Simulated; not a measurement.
# BeH2 (Ibam): H_Be (site 1), q = −1

One charge state (−1) of a antisite in BeH2 (Ibam), run in a cell of 72 host atoms with 1 Be taken out and 1 H put in.

Program: an electronic-structure code. Level of theory: plane-wave PAW DFT, PBEsol; relaxation and single points of a defect supercell at fixed charge in a uniform background. Results are calculated unless marked as measured.

### 1. Set-up

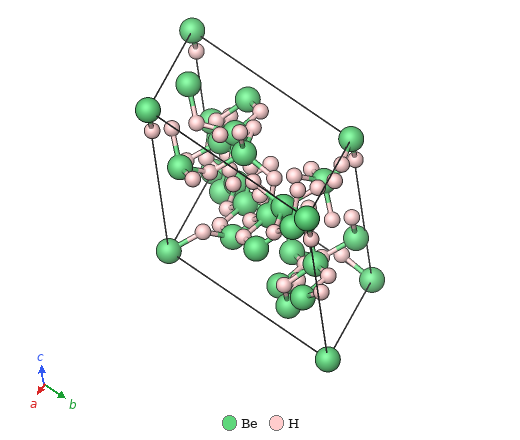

The starting structure, seen slightly off an axis (beryllium green, hydrogen pink). Bonds to atoms that aren't drawn are left out. Some periodic images of atoms are drawn too.

The cell holds 72 atoms: 23 Be and 49 H. Cell: a = 11.555 Å, b = 8.530 Å, c = 9.625 Å, α = 78.8°, β = 46.4°, γ = 54.8°. It derives from BeH2 (space group Ibam). Nearest the centre at fractional (0.225, 0.775, 0.607): H21 at 0.00 Å, H33 at 1.43 Å, H58 at 1.43 Å, H53 at 1.44 Å, H41 at 1.44 Å, Be2 at 2.44 Å, Be5 at 2.44 Å, Be14 at 2.46 Å. The cell carries charge −1.

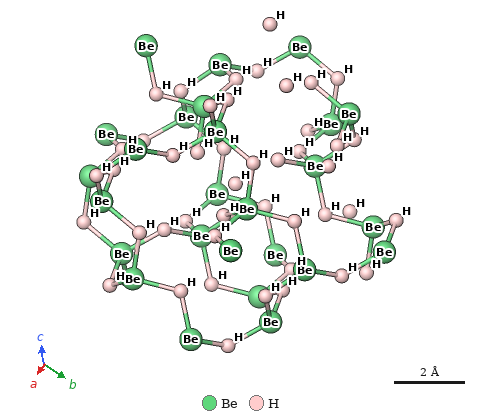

The atoms within 5 Å of the centre. Bonds to atoms that aren't drawn are left out.

The host's dielectric constants go in as inputs: (3.63, 3.74, 3.59) for the electrons alone, (4.37, 5.16, 5.26) with the ions, from a response run on this crystal (DFPT, PBEsol) at that run's own cell.

The cell's shortest repeat is 8.0 Å.

### 2. Geometry, PBEsol

Random displacements of about 0.05 Å break the site symmetry at the start, so that the relaxation can reach a distorted minimum if there is one. Forces are taken at one point at (¼, ¼, ¼). The cell holds 1 electron more than the neutral one, with a uniform background that keeps it neutral on the whole.

The input, qm1.relax/input.yaml:

```yaml
crystal:
  lattice:
    - [0.0, 8.75735955, 7.53777216]
    - [3.99332615, 0.0, 7.53777216]
    - [3.99332615, 8.75735955, 0.0]
  atoms:
    - { symbol: Be, position: [0.125, 0.625, 0.375] }
    - { symbol: Be, position: [0.375, 0.875, 0.625] }
    - { symbol: Be, position: [0.625, 0.125, 0.875] }
    - { symbol: Be, position: [0.875, 0.375, 0.125] }
    - { symbol: Be, position: [0.125, 0.625, 0.875] }
    - { symbol: Be, position: [0.375, 0.875, 0.125] }
    - { symbol: Be, position: [0.625, 0.125, 0.375] }
    - { symbol: Be, position: [0.875, 0.375, 0.625] }
    - { symbol: Be, position: [0.02468412, 0.47531588, 0.64340939] }
    - { symbol: Be, position: [0.27468412, 0.72531588, 0.89340939] }
    - { symbol: Be, position: [0.52468412, 0.97531588, 0.14340939] }
    - { symbol: Be, position: [0.77468412, 0.22531588, 0.39340939] }
    - { symbol: Be, position: [0.14340939, 0.35659061, 0.02468412] }
    - { symbol: Be, position: [0.39340939, 0.60659061, 0.27468412] }
    - { symbol: Be, position: [0.64340939, 0.85659061, 0.52468412] }
    - { symbol: Be, position: [0.89340939, 0.10659061, 0.77468412] }
    - { symbol: Be, position: [0.10659061, 0.89340939, 0.22531588] }
    - { symbol: Be, position: [0.35659061, 0.14340939, 0.47531588] }
    - { symbol: Be, position: [0.60659061, 0.39340939, 0.72531588] }
    - { symbol: Be, position: [0.85659061, 0.64340939, 0.97531588] }
    - { symbol: Be, position: [0.22531588, 0.77468412, 0.60659061] }
    - { symbol: Be, position: [0.47531588, 0.02468412, 0.85659061] }
    - { symbol: Be, position: [0.72531588, 0.27468412, 0.10659061] }
    - { symbol: Be, position: [0.97531588, 0.52468412, 0.35659061] }
    - { symbol: H, position: [0.16190418, 0.99209117, 0.24854513] }
    - { symbol: H, position: [0.41190418, 0.24209117, 0.49854513] }
    - { symbol: H, position: [0.66190418, 0.49209117, 0.74854513] }
    - { symbol: H, position: [0.91190418, 0.74209117, 0.99854513] }
    - { symbol: H, position: [0.00790883, 0.83809582, 0.40254049] }
    - { symbol: H, position: [0.25790883, 0.08809582, 0.65254049] }
    - { symbol: H, position: [0.50790883, 0.33809582, 0.90254049] }
    - { symbol: H, position: [0.75790883, 0.58809582, 0.15254049] }
    - { symbol: H, position: [0.24854513, 0.59745951, 0.66190418] }
    - { symbol: H, position: [0.49854513, 0.84745951, 0.91190418] }
    - { symbol: H, position: [0.74854513, 0.09745951, 0.16190418] }
    - { symbol: H, position: [0.99854513, 0.34745951, 0.41190418] }
    - { symbol: H, position: [0.09745951, 0.74854513, 0.99209117] }
    - { symbol: H, position: [0.34745951, 0.99854513, 0.24209117] }
    - { symbol: H, position: [0.59745951, 0.24854513, 0.49209117] }
    - { symbol: H, position: [0.84745951, 0.49854513, 0.74209117] }
    - { symbol: H, position: [0.21958051, 0.78041949, 0.46069034] }
    - { symbol: H, position: [0.46958051, 0.03041949, 0.71069034] }
    - { symbol: H, position: [0.71958051, 0.28041949, 0.96069034] }
    - { symbol: H, position: [0.96958051, 0.53041949, 0.21069034] }
    - { symbol: H, position: [0.21069034, 0.28930966, 0.46958051] }
    - { symbol: H, position: [0.46069034, 0.53930966, 0.71958051] }
    - { symbol: H, position: [0.71069034, 0.78930966, 0.96958051] }
    - { symbol: H, position: [0.96069034, 0.03930966, 0.21958051] }
    - { symbol: H, position: [0.03041949, 0.46958051, 0.78930966] }
    - { symbol: H, position: [0.28041949, 0.71958051, 0.03930966] }
    - { symbol: H, position: [0.53041949, 0.96958051, 0.28930966] }
    - { symbol: H, position: [0.78041949, 0.21958051, 0.53930966] }
    - { symbol: H, position: [0.03930966, 0.96069034, 0.78041949] }
    - { symbol: H, position: [0.28930966, 0.21069034, 0.03041949] }
    - { symbol: H, position: [0.53930966, 0.46069034, 0.28041949] }
    - { symbol: H, position: [0.78930966, 0.71069034, 0.53041949] }
    - { symbol: H, position: [0.15254049, 0.50145487, 0.25790883] }
    - { symbol: H, position: [0.40254049, 0.75145487, 0.50790883] }
    - { symbol: H, position: [0.65254049, 0.00145487, 0.75790883] }
    - { symbol: H, position: [0.90254049, 0.25145487, 0.00790883] }
    - { symbol: H, position: [0.00145487, 0.65254049, 0.58809582] }
    - { symbol: H, position: [0.25145487, 0.90254049, 0.83809582] }
    - { symbol: H, position: [0.50145487, 0.15254049, 0.08809582] }
    - { symbol: H, position: [0.75145487, 0.40254049, 0.33809582] }
    - { symbol: H, position: [0.24209117, 0.41190418, 0.84745951] }
    - { symbol: H, position: [0.49209117, 0.66190418, 0.09745951] }
    - { symbol: H, position: [0.74209117, 0.91190418, 0.34745951] }
    - { symbol: H, position: [0.99209117, 0.16190418, 0.59745951] }
    - { symbol: H, position: [0.08809582, 0.25790883, 0.00145487] }
    - { symbol: H, position: [0.33809582, 0.50790883, 0.25145487] }
    - { symbol: H, position: [0.58809582, 0.75790883, 0.50145487] }
    - { symbol: H, position: [0.83809582, 0.00790883, 0.75145487] }
  supercell: [1, 1, 1]
  defects: [{ substitution: { at: 20, symbol: H } }]
total_charge: -1
basis:
  ecutwfc: 420
  xc_grid: 2
hamiltonian:
  xc: pbesol
kpoints:
  mp_grid: { grid: [1, 1, 1], shift: [0.25, 0.25, 0.25] }
scf:
  occupations: { method: fixed }
  max_iter: 60
output:
  forces: true
  charged_corrections: { epsilon: [3.63, 3.74, 3.59], static_epsilon: [4.37, 5.16, 5.26] }
relax:
  f_tol: 0.02
  max_steps: 80
  random_displacement: { amplitude: 0.05, seed: 7416 }
checkpoint:
  write: "../qm1.relax.run"
  compress: false
  write_wavefunctions: true
  write_every: 100000
```

Run with:

```sh
> dft run input.yaml --threads 4 --pin off --max-ram 7536MiB --backend cpu --events-out ev --progress --plain --runs-dir out
```

Numbers of over 12 decimals in the logs are rounded to 6 here.

Output:

```text
[... repeated set-up lines and file paths are left out, and long positions are rounded to six places ...]
Engine: dft, aarch64-unknown-linux-gnu
Pseudopotentials: kind: paw
Pseudopotential: Be, paw, valence charge 2, recommended cutoff 420 eV (normal), Be.paw
Pseudopotential: H, paw, valence charge 1, recommended cutoff 420 eV (normal), H.paw
Functional definition: PBEsol
  exchange = pbesol_x
  correlation = pbesol_c
Crystal: 72 atoms, lattice volume = 527.207 Å³
Basis set: ecut = 420 eV, 10305 PW (Γ), exchange–correlation on 160×120×144 points (8 copies of the dense FFT grid, shifted against one another)
Bands: 120, of which v1, the nominal top of the filled ones, is band 48 counted from 1 (47 counted from 0)
Symmetry: 1 space group operations
k-points: 1
Non-local potential: Be, projectors of the file, l = 0: 2, l = 1: 2, l = 2: 1
Non-local potential: H, projectors of the file, l = 0: 2, l = 1: 1
PAW form: soft (Blöchl's): semilocal exchange-correlation on the pseudo side does not see the compensation charge
PAW frozen core: Be, regenerated for the run's functional, and the local potential with it (the file was generated under x = pbe(κ = 0.804, μ = 0.219515), c = pbe(β = 0.066725))
PAW one-centre angular grid: Be, 110 points (default); XC on 64 Gauss nodes
PAW one-centre angular grid: H, 110 points (default); XC on 64 Gauss nodes
Initial density: superposition of atomic densities (neutral atoms scaled as one to the charged cell's electrons: chi_scale 0, normalization atom), corrected by the library's trained network
Initial wavefunctions: pseudopotential atomic-orbital guess
Functional: x = pbesol(κ = 0.804, μ = 0.123457), c = pbesol(β = 0.046)
SCF iter   1: F=—  HF=-2841.733014 eV  |F-HF|=—  |Δ(HF+E_count)|=         —  Δρ=1.12e-2  dr2=6.93e-1  ethr=1.77e-3  ⟨swp⟩=6.0  Hψ=473  notcnv=0  defer=69
preconditioner: auto → Resta (q_TF=auto, 2.054 Å⁻¹)  ε∞=2.7  [insulator: Δε(μ)=4.138 eV  Ē_g=12.161 eV  n_scr=78 (ndim 8)  ℏωp=15.8 eV  f_vac=0.000  ε∞_Penn≈2.7]
SCF iter   2: F=—  HF=-2841.554971 eV  |F-HF|=—  |Δ(HF+E_count)|=   1.78e-1  Δρ=5.28e-3  dr2=1.54e-1  ethr=7.22e-4  ⟨swp⟩=2.0  Hψ=130  notcnv=0  defer=70
SCF iter   3: F=—  HF=-2841.516183 eV  |F-HF|=—  |Δ(HF+E_count)|=   3.88e-2  Δρ=7.06e-4  dr2=2.83e-3  ethr=1.60e-4  ⟨swp⟩=4.0  Hψ=105  notcnv=0  defer=70
SCF iter   4: F=—  HF=-2841.517678 eV  |F-HF|=—  |Δ(HF+E_count)|=   1.50e-3  Δρ=1.18e-4  dr2=9.22e-5  ethr=2.95e-6  ⟨swp⟩=3.0  Hψ=178  notcnv=0  defer=70
SCF iter   5: F=—  HF=-2841.517785 eV  |F-HF|=—  |Δ(HF+E_count)|=   1.06e-4  Δρ=2.03e-5  dr2=3.06e-6  ethr=1.04e-8  ⟨swp⟩=2.0  Hψ=273  notcnv=0
SCF iter   6: F=-2841.517789 eV  HF=-2841.517789 eV  |F-HF|=1.00e-7  |Δ(HF+E_count)|=   3.85e-6  Δρ=4.48e-6  dr2=1.38e-7  ethr=3.18e-9  ⟨swp⟩=1.0  Hψ=225  notcnv=0
SCF 1 converged in 6 iterations: F = -2841.517789 eV  dr2 = 1.38e-7
  greatest PAW one-centre occupation: 0.386 electrons in one spin orbital (limit 2), on the Be atom at site 11 (counted from 0), in its partial waves of l = 0
relax step   1: F+E_penalty+E_count = -2841.51778868 eV  Δ(F+E_penalty+E_count) = +0.000e0 eV  max|allowed force component| = 9.876e-1 eV/Å  Δτ_max = 0.0000 Å  (6 SCF iters, dr2 threshold 1.00e-5 eV, accepted)
[... the SCF cycles and remarks between the steps are left out from here to the last step ...]
relax step   2: F+E_penalty+E_count = -2842.36318582 eV  Δ(F+E_penalty+E_count) = -8.454e-1 eV  max|allowed force component| = 4.461e-1 eV/Å  Δτ_max = 0.1964 Å  (4 SCF iters, dr2 threshold 6.10e-5 eV, accepted)
relax step   3: F+E_penalty+E_count = -2842.67925902 eV  Δ(F+E_penalty+E_count) = -3.161e-1 eV  max|allowed force component| = 4.873e-1 eV/Å  Δτ_max = 0.1975 Å  (5 SCF iters, dr2 threshold 1.24e-5 eV, accepted)
relax step   4: F+E_penalty+E_count = -2842.83253170 eV  Δ(F+E_penalty+E_count) = -1.533e-1 eV  max|allowed force component| = 4.215e-1 eV/Å  Δτ_max = 0.1931 Å  (4 SCF iters, dr2 threshold 4.85e-5 eV, accepted)
relax step   5: F+E_penalty+E_count = -2842.97675775 eV  Δ(F+E_penalty+E_count) = -1.442e-1 eV  max|allowed force component| = 3.931e-1 eV/Å  Δτ_max = 0.1954 Å  (4 SCF iters, dr2 threshold 1.00e-4 eV, accepted)
relax step   6: F+E_penalty+E_count = -2843.04798516 eV  Δ(F+E_penalty+E_count) = -7.123e-2 eV  max|allowed force component| = 6.042e-1 eV/Å  Δτ_max = 0.2000 Å  (4 SCF iters, dr2 threshold 1.00e-4 eV, accepted)
relax step   7: F+E_penalty+E_count = -2843.10478332 eV  Δ(F+E_penalty+E_count) = -5.680e-2 eV  max|allowed force component| = 1.486e-1 eV/Å  Δτ_max = 0.2000 Å  (4 SCF iters, dr2 threshold 1.00e-4 eV, accepted)
relax step   8: F+E_penalty+E_count = -2842.99045237 eV  Δ(F+E_penalty+E_count) = +1.143e-1 eV  max|allowed force component| = 7.152e-1 eV/Å  Δτ_max = 0.2000 Å  (6 SCF iters, dr2 threshold 1.38e-6 eV, rejected (line search))
relax step   9: F+E_penalty+E_count = -2843.12728904 eV  Δ(F+E_penalty+E_count) = -2.251e-2 eV  max|allowed force component| = 9.489e-2 eV/Å  Δτ_max = 0.0900 Å  (6 SCF iters, accepted)
relax step  10: F+E_penalty+E_count = -2843.14143736 eV  Δ(F+E_penalty+E_count) = -1.415e-2 eV  max|allowed force component| = 9.950e-2 eV/Å  Δτ_max = 0.1000 Å  (5 SCF iters, dr2 threshold 5.63e-7 eV, accepted)
relax step  11: F+E_penalty+E_count = -2843.14684436 eV  Δ(F+E_penalty+E_count) = -5.407e-3 eV  max|allowed force component| = 3.491e-2 eV/Å  Δτ_max = 0.0378 Å  (4 SCF iters, dr2 threshold 4.04e-6 eV, accepted)
relax step  12: F+E_penalty+E_count = -2843.14873828 eV  Δ(F+E_penalty+E_count) = -1.894e-3 eV  max|allowed force component| = 2.596e-2 eV/Å  Δτ_max = 0.0189 Å  (5 SCF iters, accepted)
relax step  13: F+E_penalty+E_count = -2843.14887503 eV  Δ(F+E_penalty+E_count) = -1.367e-4 eV  max|allowed force component| = 8.048e-2 eV/Å  Δτ_max = 0.0552 Å  (6 SCF iters, accepted)
relax step  14: F+E_penalty+E_count = -2843.15014517 eV  Δ(F+E_penalty+E_count) = -1.270e-3 eV  max|allowed force component| = 2.846e-2 eV/Å  Δτ_max = 0.0186 Å  (3 SCF iters, dr2 threshold 3.58e-6 eV, accepted)
relax step  15: F+E_penalty+E_count = -2843.14568790 eV  Δ(F+E_penalty+E_count) = +4.457e-3 eV  max|allowed force component| = 1.012e-1 eV/Å  Δτ_max = 0.1248 Å  (6 SCF iters, rejected (line search))
relax step  16: F+E_penalty+E_count = -2843.15166170 eV  Δ(F+E_penalty+E_count) = -1.517e-3 eV  max|allowed force component| = 2.052e-2 eV/Å  Δτ_max = 0.0594 Å  (6 SCF iters, accepted)
relax step  17: F+E_penalty+E_count = -2843.15427322 eV  Δ(F+E_penalty+E_count) = -2.612e-3 eV  max|allowed force component| = 5.568e-2 eV/Å  Δτ_max = 0.0988 Å  (6 SCF iters, accepted)
relax step  18: F+E_penalty+E_count = -2843.16231347 eV  Δ(F+E_penalty+E_count) = -8.040e-3 eV  max|allowed force component| = 1.360e-1 eV/Å  Δτ_max = 0.1382 Å  (5 SCF iters, dr2 threshold 1.61e-6 eV, accepted)
relax step  19: F+E_penalty+E_count = -2843.17714372 eV  Δ(F+E_penalty+E_count) = -1.483e-2 eV  max|allowed force component| = 1.604e-1 eV/Å  Δτ_max = 0.1009 Å  (4 SCF iters, dr2 threshold 1.85e-5 eV, accepted)
relax step  20: F+E_penalty+E_count = -2843.15885086 eV  Δ(F+E_penalty+E_count) = +1.829e-2 eV  max|allowed force component| = 3.544e-1 eV/Å  Δτ_max = 0.1983 Å  (5 SCF iters, dr2 threshold 2.57e-5 eV, rejected (line search))
relax step  21: F+E_penalty+E_count = -2843.18452406 eV  Δ(F+E_penalty+E_count) = -7.380e-3 eV  max|allowed force component| = 1.074e-1 eV/Å  Δτ_max = 0.0992 Å  (6 SCF iters, accepted)
relax step  22: F+E_penalty+E_count = -2843.19219238 eV  Δ(F+E_penalty+E_count) = -7.668e-3 eV  max|allowed force component| = 1.396e-1 eV/Å  Δτ_max = 0.0346 Å  (5 SCF iters, dr2 threshold 5.18e-6 eV, accepted)
relax step  23: F+E_penalty+E_count = -2843.12119789 eV  Δ(F+E_penalty+E_count) = +7.099e-2 eV  max|allowed force component| = 6.196e-1 eV/Å  Δτ_max = 0.1500 Å  (5 SCF iters, dr2 threshold 8.74e-6 eV, rejected (line search))
relax step  24: F+E_penalty+E_count = -2843.19648511 eV  Δ(F+E_penalty+E_count) = -4.293e-3 eV  max|allowed force component| = 6.410e-2 eV/Å  Δτ_max = 0.0230 Å  (6 SCF iters, accepted)
relax step  25: F+E_penalty+E_count = -2843.19541513 eV  Δ(F+E_penalty+E_count) = +1.070e-3 eV  max|allowed force component| = 6.401e-2 eV/Å  Δτ_max = 0.0438 Å  (5 SCF iters, dr2 threshold 8.67e-7 eV, rejected (line search))
relax step  26: F+E_penalty+E_count = -2843.19685448 eV  Δ(F+E_penalty+E_count) = -3.694e-4 eV  max|allowed force component| = 4.030e-2 eV/Å  Δτ_max = 0.0219 Å  (5 SCF iters, accepted)
relax step  27: F+E_penalty+E_count = -2843.19643623 eV  Δ(F+E_penalty+E_count) = +4.182e-4 eV  max|allowed force component| = 3.113e-2 eV/Å  Δτ_max = 0.0164 Å  (5 SCF iters, rejected (line search))
SCF iter   1: F=—  HF=-2843.198179 eV  |F-HF|=—  |Δ(HF+E_count)|=         —  Δρ=9.10e-4  dr2=2.93e-3  ethr=3.28e-5  ⟨swp⟩=5.0  Hψ=217  notcnv=0  defer=70
SCF iter   2: F=—  HF=-2843.197612 eV  |F-HF|=—  |Δ(HF+E_count)|=   5.67e-4  Δρ=4.59e-4  dr2=7.00e-4  ethr=3.05e-6  ⟨swp⟩=1.0  Hψ=128  notcnv=0  defer=69
SCF iter   3: F=—  HF=-2843.197440 eV  |F-HF|=—  |Δ(HF+E_count)|=   1.72e-4  Δρ=2.55e-5  dr2=3.14e-6  ethr=7.29e-7  ⟨swp⟩=3.0  Hψ=102  notcnv=0  defer=66
SCF iter   4: F=—  HF=-2843.197448 eV  |F-HF|=—  |Δ(HF+E_count)|=   7.63e-6  Δρ=5.74e-6  dr2=1.76e-7  ethr=3.27e-9  ⟨swp⟩=3.0  Hψ=101  notcnv=0  defer=66
SCF iter   5: F=-2843.197448 eV  HF=-2843.197448 eV  |F-HF|=2.62e-9  |Δ(HF+E_count)|=   1.13e-7  Δρ=1.00e-6  dr2=8.61e-9  ethr=1.04e-10  ⟨swp⟩=3.0  Hψ=220  notcnv=0
SCF 28 converged in 5 iterations: F = -2843.197448 eV  dr2 = 8.61e-9
relax step  28: F+E_penalty+E_count = -2843.19744792 eV  Δ(F+E_penalty+E_count) = -5.934e-4 eV  max|allowed force component| = 1.259e-2 eV/Å  Δτ_max = 0.0082 Å  (5 SCF iters, accepted)
NSCF: frozen V_eff on 1 k-points
the band table was solved once a step of the walk had ended and its energy, with any forces and stress, was formed, with the checks that follow a solve (757 applications of the Hamiltonian). They found nothing against the state; [...]
SCF converged after 5 iterations
Free energy (F): -2843.197448 eV
Harris-Foulkes:  -2843.197448 eV  (|F-HF|=2.62e-9)
Internal energy: -2843.197448 eV  (E = F + TS)
E sigma→0 (E₀):  -2843.197448 eV
Fermi energy:    -0.063553 eV
--- Per-component energies (eV) ---
  E_band       = -344.680919
  E_kinetic    = 1138.799791
  E_local      = -1049.706207  (includes V_loc(G=0)·N_el)
  E_nonlocal   = 182.777357
  E_hartree    = 242.107295
  E_xc         = -880.163698
  E_vxc        = -1036.968859  (∫ρ·V_xc dr)
  E_paw        = -1341.844608  (= ΣΔE_a)
  E_vpaw       = -63.734903  (= ΣTr[D̂ρ^β])
  E_aug_tail   = -0.062727  (compensation charges beyond the density's cutoff)
  E_ewald      = -1135.323871
  E_core_change = 0.219221  (= ΣΔE_core)
  E_smearing   = -0.000000  (= −TS)
  E_closure    = 0.000000  (closes the sum)
  E_deformation_potential = -8.886625  (in the stress; not in F)
  Σ components = -2843.197448   (vs F -2843.197448, Δ=0.00e0)
--- Forces (eV/Å), atoms counted from 1 ---
  atom   1  Be    -0.00156712    -0.00179042    -0.00346382
  atom   2  Be    -0.00111166    -0.00268082    -0.00091345
  [... 2 atoms left out ...]
  atom   5  Be     0.00238052     0.00502374     0.00018160
  [... 8 atoms left out ...]
  atom  14  Be    -0.00631864     0.00248660     0.00275895
  [... 1 atom left out ...]
  atom  16  Be     0.00214182     0.00177597     0.00072948
  [... 4 atoms left out ...]
  atom  21  H      0.00462189    -0.00621387    -0.01021815
  [... 11 atoms left out ...]
  atom  33  H      0.00087010    -0.00036869     0.00142342
  [... 7 atoms left out ...]
  atom  41  H      0.00032620     0.01044131     0.01259221
  [... 11 atoms left out ...]
  atom  53  H     -0.00150913    -0.00095729     0.00038441
  [... 1 atom left out ...]
  atom  55  H      0.00003597     0.00035663     0.00037655
  [... 2 atoms left out ...]
  atom  58  H     -0.00436442    -0.00400337     0.00047243
  [... 14 atoms left out ...]
  max |Σ_I F_I| component: 3.59e-5 eV/Å
--- Charged-cell corrections in eV (Makov–Payne, q = -1.000 e, ε = [4.370, 5.160, 5.260]) ---
  F (periodic)     = -2843.197448  (uncorrected; the corrections below are reported, never added to it)
  E_corr1          = +0.519439  (monopole, q²α_M/2ε̄L, of the cell on which ε is isotropic)
  F Makov-Payne    = -2842.678009  (F + E_corr1; no measured alignment; for a localised charge, not one spread in a band: unchecked)
  no potential alignment in this run, which stands beside a crystal: run the host's input off dft write-host-input, and read the two finished runs by dft place-levels (neither reads a slab, a wire or a sheet, whose cell leaves a vacuum)
--- Band table (eV) ---
  k-point 0: bands = ["-8.2032", "-7.2488", "-7.0036", "-6.8475", [... 112 left out ...] "12.3958", "12.4596", "12.5570", "12.6203"]
--- Relaxed structure (28 steps of the walk, 22 accepted, 0 SCFs on fresh bases) ---
  F+E_penalty+E_count = -2843.19744792 eV   max|allowed force component| = 1.259e-2 eV/Å
  atoms:
    - { symbol: Be, position: [0.125794, 0.625351, 0.370192] }
    - { symbol: Be, position: [0.371129, 0.874510, 0.611867] }
    [... 2 atoms left out ...]
    - { symbol: Be, position: [0.113005, 0.622211, 0.911365] }
    [... 8 atoms left out ...]
    - { symbol: Be, position: [0.408451, 0.589277, 0.267777] }
    [... 1 atom left out ...]
    - { symbol: Be, position: [0.865097, 0.129898, 0.796152] }
    [... 4 atoms left out ...]
    - { symbol: H, position: [0.313914, 0.753898, 0.470984] }
    [... 11 atoms left out ...]
    - { symbol: H, position: [0.250851, 0.639849, 0.730484] }
    [... 7 atoms left out ...]
    - { symbol: H, position: [0.233198, 0.751383, 0.474069] }
    [... 11 atoms left out ...]
    - { symbol: H, position: [-0.028369, 1.018966, 0.846572] }
    [... 1 atom left out ...]
    - { symbol: H, position: [0.556821, 0.433864, 0.264443] }
    [... 2 atoms left out ...]
    - { symbol: H, position: [0.398537, 0.773133, 0.479844] }
    [... 14 atoms left out ...]
```

It took 61 s on 4 threads of Arm Neoverse V1, shared host; peak memory 0.7 GiB; 3.7 min of CPU time.

[end of part 1 of 2]

[Logs are printed without paths, hosts, clocks, repeated set-up lines and the standing remarks that a program may print on its own settings, such as how far it seeks lower states.]

[Hosts, paths, dates, database ids (printed as entryN), source tags and the programs' standing remarks are cut or masked in the printed files.]

[A defect's name tells the site on which it was built; relaxed atoms can leave that site.]

[For some hosts the program warned that the k-mesh of the response run may be too coarse for force constants and the static dielectric constant; such warnings are not shown here.]
